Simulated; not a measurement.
```
Cu Sn
1.0
     5.80615    0.00000    0.00000
    -2.90307    5.02827    0.00000
     0.00000    0.00000    3.99056
Cu Sn
6 2
Direct
  0.15575 0.84425 0.75000
  0.31151 0.15575 0.25000
  0.84425 0.68849 0.25000
  0.15575 0.31151 0.75000
  0.68849 0.84425 0.75000
  0.84425 0.15575 0.25000
  0.33333 0.66667 0.25000
  0.66667 0.33333 0.75000
```

Space group P6₃/mmc; a structure from a database of computed crystals, not necessarily the ambient phase; computed pressure about −4 GPa in this cell; computed without spin polarisation; PAW files of the earlier set (soft_1).

The calculation used DFT PBEsol, scalar-relativistic, plane waves, PAW.

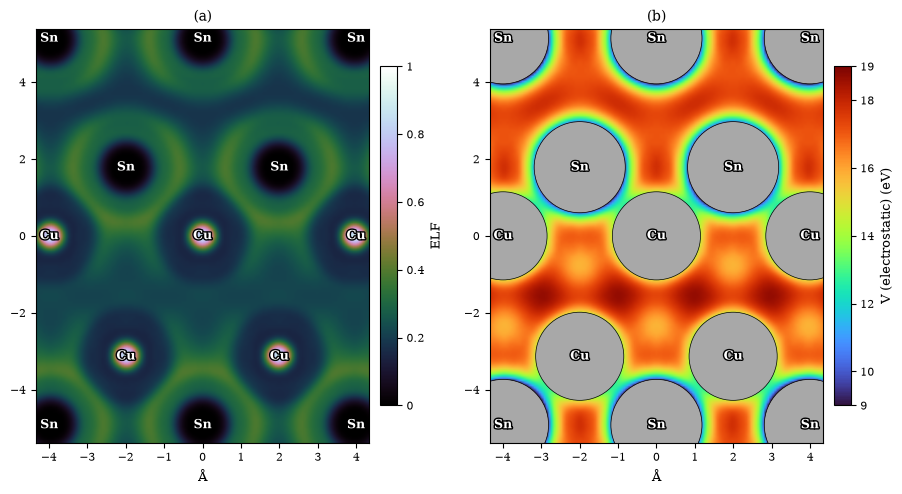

Cu₃Sn. (a) ELF; (b) electrostatic potential (local pseudopotential plus Hartree) felt by an electron on the (110) plane of the conventional cell. Grey discs cover the atomic cores in the potential map.

Core electrons are frozen (PAW), and the valence fields are smoothed inside the atomic spheres.

> Read the bonding off the picture.

- Atoms in the plane: Cu and Sn.
- Cu–Sn (2.68 Å): the ELF is about 0.35 at the midpoint.
- The features right at Cu lie inside the PAW spheres, where the map follows smoothed inner orbitals and isn't to be read closely.
- Outside the cores the potential energy rises away from the atoms and is highest about 1.8 Å from the nearest atoms; its zero is arbitrary.

> Metal or insulator at this level of theory?

It is gapless in this calculation (a metal or semimetal).

Cost: the PBEsol single point behind this (8 atoms in its input) took 45 s on 4 threads of Arm Neoverse N1, with a peak memory of 1 GiB. Command: `dft run input.yaml --threads 4 --pin off --max-ram 8192MiB --backend cpu --events-out ev --progress --plain --runs-dir out`. The host was shared, and the program was a development build.
